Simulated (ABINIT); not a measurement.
Related calculations, starting from BN (P6_3mc).

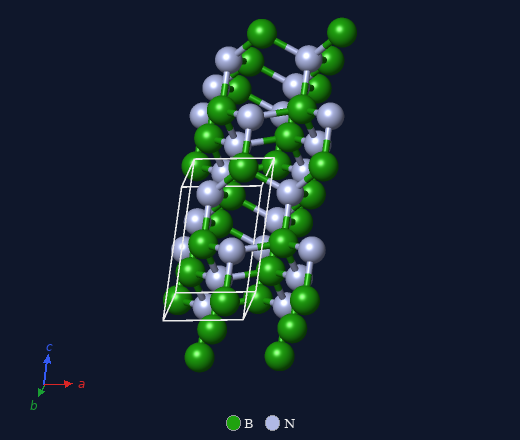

The structure (boron green, nitrogen light blue). 2×3×2 cells are drawn. Some periodic images of atoms are drawn too.

The database entry behind the starting cell has ideal inner coordinates that were not refined, so it need not match the best structure at ambient conditions.

The structure is hexagonal, space group P6_3mc (No. 186). Conventional cell: a = 2.536 Å, b = 2.536 Å, c = 4.199 Å, α = 90.00°, β = 90.00°, γ = 120.00°. Nearest to B lie 4 N at 1.56 to 1.57 Å. N has 4 B at 1.56 to 1.57 Å nearest. Farther neighbours and most contacts between anions are not listed.

```
B N
1.0
     2.53600    0.00000    0.00000
    -1.26800    2.19624    0.00000
     0.00000    0.00000    4.19900
B N
2 2
Direct
  0.66667 0.33333 0.00000
  0.33333 0.66667 0.50000
  0.66667 0.33333 0.37500
  0.33333 0.66667 0.87500
```

The cell and positions come from the Crystallography Open Database and are kept as given unless a step says otherwise. This is not the form that BN usually takes at ambient conditions.

G0W0 on LDA (6×6×4 mesh, Godby-Needs plasmon pole), bands and screening cutoff raised together. Program: ABINIT 10.8.3.

| run | 1000 / bands | G0W0 gap (eV) |
| --- | --- | --- |
| 601 bands, screening to 598.7 eV | 1.664 | 7.130 |
| 283 bands, screening to 359.2 eV | 3.534 | 7.067 |
| 187 bands, screening to 269.4 eV | 5.348 | 7.005 |
| 125 bands, screening to 203.5 eV | 8 | 6.913 |
| 82 bands, screening to 149.7 eV | 12.2 | 6.801 |

Question: Fit the values against 1000 / bands by a straight line and predict the withheld run, 417 bands, screening to 466.9 eV (1000 / bands = 2.398). How good is the prediction?

Least squares: the means are x = 6.148 and y = 6.983 eV; Σ(x − x̄)(y − ȳ) = -2.127 and Σ(x − x̄)² = 67.58, so the slope is -0.03147.

G0W0: 7.177 −0.0315 x eV, with an r.m.s. residual of 0.007 eV. It predicts 7.101 eV; the run gave 7.107 eV, a miss of +0.006 eV, 2 % of the range of the series. The prediction is good.

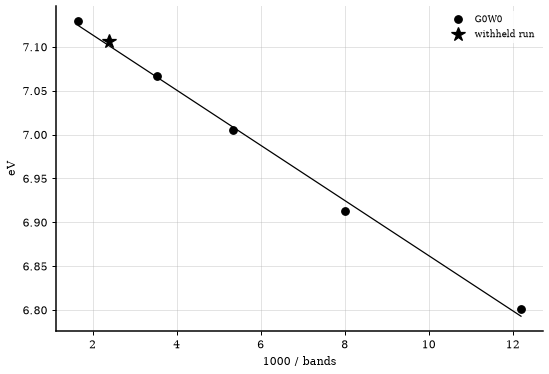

The fit and the withheld run.

The intercept estimates the gap at the basis limit on this mesh.

Limits: not at the basis limit; coarse k mesh.

Measured cost of this study's runs, whether or not they are used above (ABINIT, LDA, BN, 4 atoms, cutoff 36 Ha), all on 8 MPI ranks of Arm Neoverse V1, shared host:

| run | k-mesh | bands | screening cutoff | frequencies | wall time |
| --- | --- | --- | --- | --- | --- |
| SCF | 9×9×6 | – | – | – | 5.9 s |
| states at fixed density | 6×6×4 | 609 | – | – | 19 s |
| screening | 6×6×4 | 82 | 5.5 Ha | plasmon pole | 18 s |
| G0W0 self-energy | 6×6×4 | 82 | 5.5 Ha | plasmon pole | 8.1 s |
| screening | 6×6×4 | 125 | 7.5 Ha | plasmon pole | 38 s |
| G0W0 self-energy | 6×6×4 | 125 | 7.5 Ha | plasmon pole | 19 s |
| screening | 6×6×4 | 187 | 9.9 Ha | plasmon pole | 1.8 min |
| G0W0 self-energy | 6×6×4 | 187 | 9.9 Ha | plasmon pole | 67 s |
| screening | 6×6×4 | 283 | 13.2 Ha | plasmon pole | 4.3 min |
| G0W0 self-energy | 6×6×4 | 283 | 13.2 Ha | plasmon pole | 3.6 min |
| screening | 6×6×4 | 417 | 17.2 Ha | plasmon pole | 12 min |
| G0W0 self-energy | 6×6×4 | 417 | 17.2 Ha | plasmon pole | 11 min |
| screening | 6×6×4 | 601 | 22 Ha | plasmon pole | 34 min |
| G0W0 self-energy | 6×6×4 | 601 | 22 Ha | plasmon pole | 31 min |

Each time is that of one step. Some steps read the files of earlier runs, which need not all be listed here.

[Paths, hosts, dates, memory and timing lines, banners, echoed tables and standing remarks are left out of the program output.]

[Logs are printed without paths, hosts, clocks, repeated set-up lines and the standing remarks that a program may print on its own settings, such as how far it seeks lower states.]

[Runs of the session that timed out or met a known fault of the program may be left out.]

[Hosts, paths, dates, database ids (printed as entryN), source tags and the programs' standing remarks are cut or masked in the printed files.]

[G0W0 gaps are taken among the corrected bands and points alone; a level outside them can change the order at an edge.]

[Where the unnamed code stands beside ABINIT at settings called matched, ABINIT's density can come from a denser mesh and the files from another edition; pairs whose starting gaps differed by over 0.03 eV were left out, so agreement reads better than it is.]
